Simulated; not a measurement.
# Charge state +2 of Sn_Mg in MgO (Fm-3m), part 2 of 2

One charge state (+2) of a substitutional impurity in MgO (Fm-3m), run in a cell of 54 host atoms with 1 Mg taken out and 1 Sn put in.

Plane-wave PAW DFT, r2SCAN; relaxation and single points of a defect supercell at fixed charge in a uniform background.

So far: Set-up; Relaxation, r2SCAN.

## Step 3: Levels and charges at this geometry

Level of this step: plane-wave PAW DFT, r2SCAN; single point of a charged defect supercell on the structure relaxed with r2SCAN; PAW set soft_1.

Defect states can disperse in a cell of this size, so the energy is taken again at a 2×2×2 shifted mesh, on the relaxed structure. This run also reports how far each state near the gap is spread.

The sampling is now a 2×2×2 shifted mesh.

The input, qp2.point/input.yaml:

```yaml
crystal:
  checkpoint: "../qp2.relax.run"
  host: checkpoint
total_charge: 2
basis:
  ecutwfc: 500
  xc_grid: 2
hamiltonian:
  xc: r2scan
  pseudopotentials: { kind: paw, paw: { folder: soft_1 } }
kpoints:
  mp_grid: { grid: [2, 2, 2], shift: [0.5, 0.5, 0.5] }
scf:
  occupations: { method: fermi_dirac, width: 0.01 }
  max_iter: 100
output:
  forces: true
  eigenvalues: true
  charged_corrections:
    epsilon: 3.24
    static_epsilon: 10.37
    defect_position: [0.666667, 0.666667, 0.333333]
  eigenstates: { localisation: true }
  populations: true
  band_densities: [{ bands: [v1, v1] }, { bands: [c1, c1] }]
  write_density: true
  write_potential: true
  volumetric_format: npy
  elf: true
checkpoint:
  read: "../qp2.relax.run"
  write: "../qp2.point.run"
  compress: false
  write_wavefunctions: false
  write_every: 100000
```

The run is started by

```console
$ dft run input.yaml --threads 4 --pin off --max-ram 7536MiB --backend cpu --events-out ev --progress --plain --runs-dir out
```

Numbers of over 12 decimals in the logs are rounded to 6 here.

Log:

```text
[...]
crystal.checkpoint: the structure is that of <dir>, a `relax` run, at its step 6: its result, under r2scan at a charge of 2 e; 54 atoms read, 0 with a starting moment; crystal.structure_sha256 for this input is
[...]
Crystal: 54 atoms, lattice volume = 502.776 Å³
Basis set: ecut = 500 eV, 12675 PW (Γ), exchange–correlation on 144×144×144 points (8 copies of the dense FFT grid, shifted against one another)
Bands: 271, of which v1, the nominal top of the filled ones, is band 217 counted from 1 (216 counted from 0)
Symmetry: 1 space group operations
[...]
k-points: 4 of 8 (time reversal used)
[...]
Stability of the state it starts from, as read at its close in the unpolarized treatment: not read negative (Ritz values of 1 − χ₀K, real part plus size of imaginary part, from 0.99 to 1.4, by its mixing steps under no symmetry)
[...]
SCF iter   6: F=-71584.269318 eV  HF=-71584.269318 eV  |F-HF|=3.68e-8  |Δ(HF+E_count)|=   2.89e-7  Δρ=5.41e-6  dr2=7.33e-8  dr2_τ=1.24e-8  ethr=2.30e-11  ⟨swp⟩=10.0  Hψ=7295  notcnv=0
SCF 1 converged in 6 iterations: F = -71584.269318 eV  dr2 = 7.33e-8
[...]
SCF converged after 6 iterations
Free energy (F): -71584.269318 eV
[...]
Internal energy: -71584.269318 eV  (E = F + TS)
E sigma→0 (E₀):  -71584.269318 eV
Fermi energy:    10.556335 eV
[...]
--- Forces (eV/Å), atoms counted from 1 ---
  atom   1  Mg     0.00540708     0.00571946    -0.00760262
  atom   2  O     -0.00384123    -0.00212193     0.00009719
  [... 18 atoms left out ...]
  atom  21  Mg    -0.01293049     0.00689749     0.00166627
  [... 6 atoms left out ...]
  atom  28  O      0.02336654     0.02533987    -0.04347764
  [... 3 atoms left out ...]
  atom  32  O      0.02308984    -0.04380517     0.02276670
  atom  33  Mg     0.00515569     0.00209530     0.00578835
  atom  34  O      0.04704526    -0.02130738    -0.02210191
  atom  35  Mg    -0.01269518    -0.00111284     0.00989920
  [... 8 atoms left out ...]
  atom  44  O     -0.04631853     0.02409869     0.02452083
  [... 1 atom left out ...]
  atom  46  O     -0.02426171     0.04835983    -0.02246711
  [... 3 atoms left out ...]
  atom  50  O     -0.02372077    -0.02332414     0.04671393
  atom  51  Sn     0.00122985    -0.00264412    -0.00076280
  [... 3 atoms left out ...]
  max |Σ_I F_I| component: 1.58e-2 eV/Å
--- Charged-cell corrections in eV (Makov–Payne, q = +2.000 e, ε = 3.240 of the electrons, 10.370 with the ions) ---
[...]
E_corr1          = +3.228629  (monopole, q²α_M/2εL)
  F Makov-Payne    = n/a  (the rows are of the electrons' constant alone; dft place-levels tells what screens the charge)
[...]
--- Band table (eV) ---
[...]
[... further k-points left out ...]
--- Löwdin populations: 54 sites ---
  site symbol       q [e]
     0     Mg      8.4260
     1      O      7.4151
  [... 18 atoms left out ...]
    20     Mg      8.4200
  [... 6 atoms left out ...]
    27      O      7.2209
  [... 3 atoms left out ...]
    31      O      7.2209
    32     Mg      8.4199
    33      O      7.2209
    34     Mg      8.4201
  [... 8 atoms left out ...]
    43      O      7.2209
  [... 1 atom left out ...]
    45      O      7.2209
  [... 3 atoms left out ...]
    49      O      7.2209
    50     Sn     12.3966
  [... 3 atoms left out ...]
  spilling = 0.008122 (of n_electrons = 434.000000)
--- Band densities, each state counted as filled ---
  window                                       electrons  max residual (eV)  cut levels
  bands: [v1, v1]                               2.000000             1.7e-9           1
  bands: [c1, c1]                               2.000000             8.1e-5           0
```

Elapsed: 69 s, on 4 threads of Arm Neoverse V1, shared host; peak memory 3.4 GiB.

Under r2SCAN at a 2×2×2 shifted mesh the largest force component on this structure is 0.05 eV/Å.

From eigenstates.tsv, first k-point; energies on the run's zero. The participation number counts the atoms that a state is spread over, of 54; bands count from 0.

| spin | band | energy (eV) | occupation | participation | largest share on | share |
| --- | --- | --- | --- | --- | --- | --- |
| both | 211 | 7.596 | 2.00 | 20.4 | O20 | 0.06 |
| both | 212 | 7.635 | 2.00 | 24.1 | O6 | 0.07 |
| both | 213 | 7.741 | 2.00 | 22.1 | O42 | 0.08 |
| both | 214 | 7.741 | 2.00 | 22.1 | O12 | 0.08 |
| both | 215 | 8.009 | 2.00 | 24.9 | O26 | 0.05 |
| both | 216 | 8.009 | 2.00 | 24.8 | O10 | 0.05 |
| both | 217 | 13.097 | 0.00 | 12.8 | Sn51 | 0.22 |
| both | 218 | 15.034 | 0.00 | 34.3 | Sn51 | 0.11 |
| both | 219 | 16.023 | 0.00 | 35.3 | Sn51 | 0.09 |
| both | 220 | 16.300 | 0.00 | 24.1 | Sn51 | 0.12 |
| both | 221 | 16.300 | 0.00 | 24.1 | Sn51 | 0.12 |

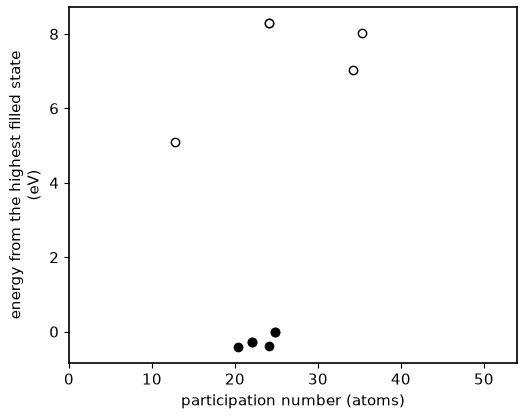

States next to the filling edge at the first k-point: energy against spread. Filled marks are occupied, open marks empty.

Under r2SCAN at the first k-point of a 2×2×2 shifted mesh, the highest filled state is spread over 25 of 54 atoms, and the lowest empty one, 5.09 eV above it, is spread over 13 of 54 atoms.

Valence electrons by atom (Löwdin), nearest atoms first, with the excess over far atoms of the same element, which can also hold differences between inequivalent host sites (the log counts sites from 0):

| atom | distance from the centre (Å) | electrons | excess |
| --- | --- | --- | --- |
| Sn51 | 0.01 | 12.397 | - |
| O32 | 2.06 | 7.221 | -0.195 |
| O28 | 2.06 | 7.221 | -0.195 |
| O34 | 2.06 | 7.221 | -0.195 |
| O44 | 2.06 | 7.221 | -0.195 |
| O50 | 2.07 | 7.221 | -0.195 |
| O46 | 2.07 | 7.221 | -0.195 |
| Mg33 | 3.04 | 8.420 | -0.010 |

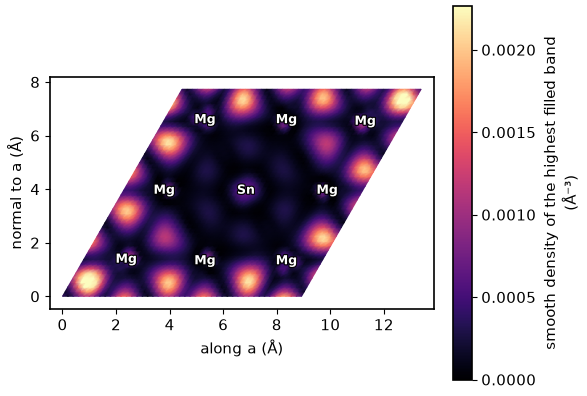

Smooth density of the highest filled band in the ac plane at fractional y = 0.667, through the centre, with atoms of Mg and Sn within 0.45 Å of it.

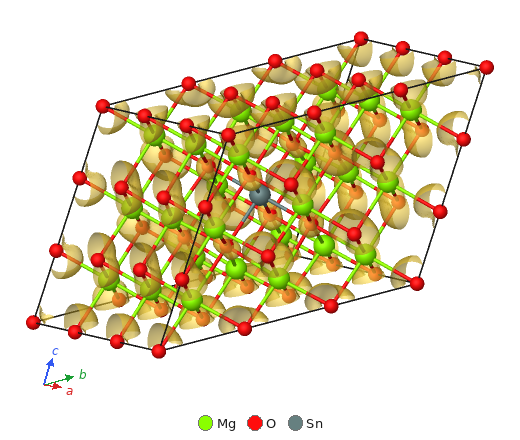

Surface of smooth density of the highest filled band = 0.01 Å⁻³, which holds about 70 % of the integral of its size. Bonds to atoms that aren't drawn are left out.

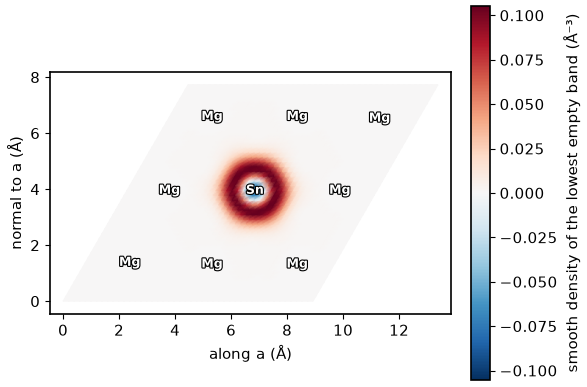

Smooth density of the lowest empty band in the ac plane at fractional y = 0.667, through the centre, with atoms of Mg and Sn within 0.45 Å of it.

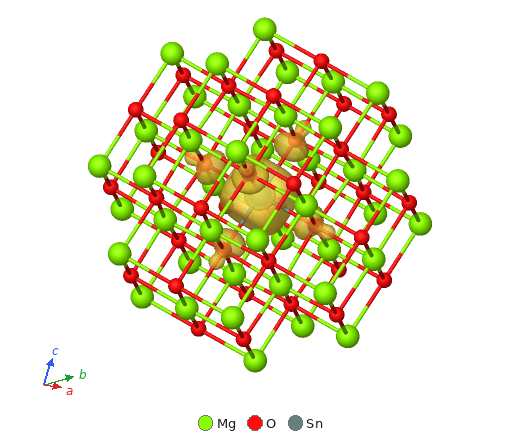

Surfaces of smooth density of the lowest empty band = ±0.043 Å⁻³, which hold about 50 % of the integral of its size. The two colours are the two signs. Atoms within 5.5 Å of the centre are drawn.

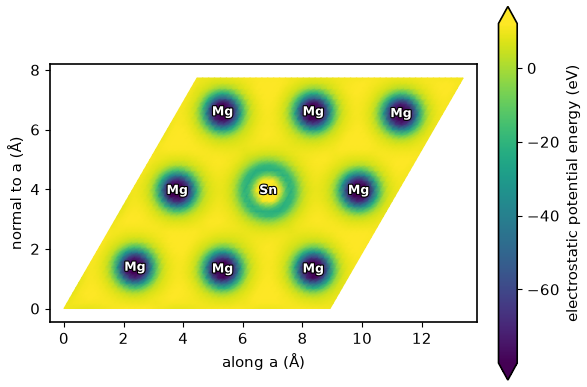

Electrostatic potential energy in the ac plane at fractional y = 0.667, through the centre, with atoms of Mg and Sn within 0.45 Å of it. With pseudopotentials it is smooth inside the atoms' cores, unlike the true potential.

From the caveats of place-levels on the r2SCAN run of this state at a 2×2×2 shifted mesh, each cut to its opening words:

- charge +2: it parts from the run at its places by a charge that spreads by about 1.6 Å along one vector (1.3 Å or more is wide), by its potential at epsilon 3.24, taken [...]
- charge +2: its alignment with the host at atomic sites is doubtful: the cell is too small to show whether the defect's potential has decayed: take a larger one

## Step 4: Summary of results

```
charge                                                                 : +2
total moment                                                           : none, the run has no spin polarisation
energy gained in the first finished relaxation of this state as set up : 2.06 eV, from the randomly displaced start
largest displacement from the ideal sites                              : 0.07 Å
neighbours of Sn51                                                     : O 2.06, O 2.06, O 2.06, O 2.06, O 2.06, O 2.06 Å
move of Sn51 off its site                                              : 0.00 Å
highest filled state at the first k-point                              : spread over 25 of 54 atoms
lowest empty state at the first k-point                                : 5.09 eV above it, spread over 13 of 54 atoms
```

**Reading.** At charge +2 the cell relaxes by 2.06 eV from its start (a figure that depends in part on that start) in its first finished relaxation; after the last one (r2SCAN) atoms stand up to 0.07 Å from the ideal sites; at the first k-point the highest filled state is spread over 25 of 54 atoms and the lowest empty one lies 5.09 eV above it. place-levels (r2SCAN) holds charge +2 at 0 μB, and puts (+2/+1) at 3.82 eV (no change of the lowest state) above the valence top, with a gap of 5.68 eV. The energy fell by 2.064 eV from the randomly displaced start; against the sites as typed, Mg49 ends farthest off, by 0.07 Å, once the mean shift is taken out. Against a neutral run at the same places, place-levels reads the difference in charge as wide (1.58 Å where it is widest against the cell, wide from 1.26 Å); the carrier so read can be that of either run. Limits: the images are only 8.9 Å apart; r2SCAN makes the gap too small and tends to spread out bound carriers; spin–orbit coupling, which can matter with heavy atoms, is left out.

[Logs are printed without paths, hosts, clocks, repeated set-up lines and the standing remarks that a program may print on its own settings, such as how far it seeks lower states.]

[Hosts, paths, dates, database ids (printed as entryN), source tags and the programs' standing remarks are cut or masked in the printed files.]

[A defect's name tells the site on which it was built; relaxed atoms can leave that site.]

[For some hosts the program warned that the k-mesh of the response run may be too coarse for force constants and the static dielectric constant; such warnings are not shown here.]
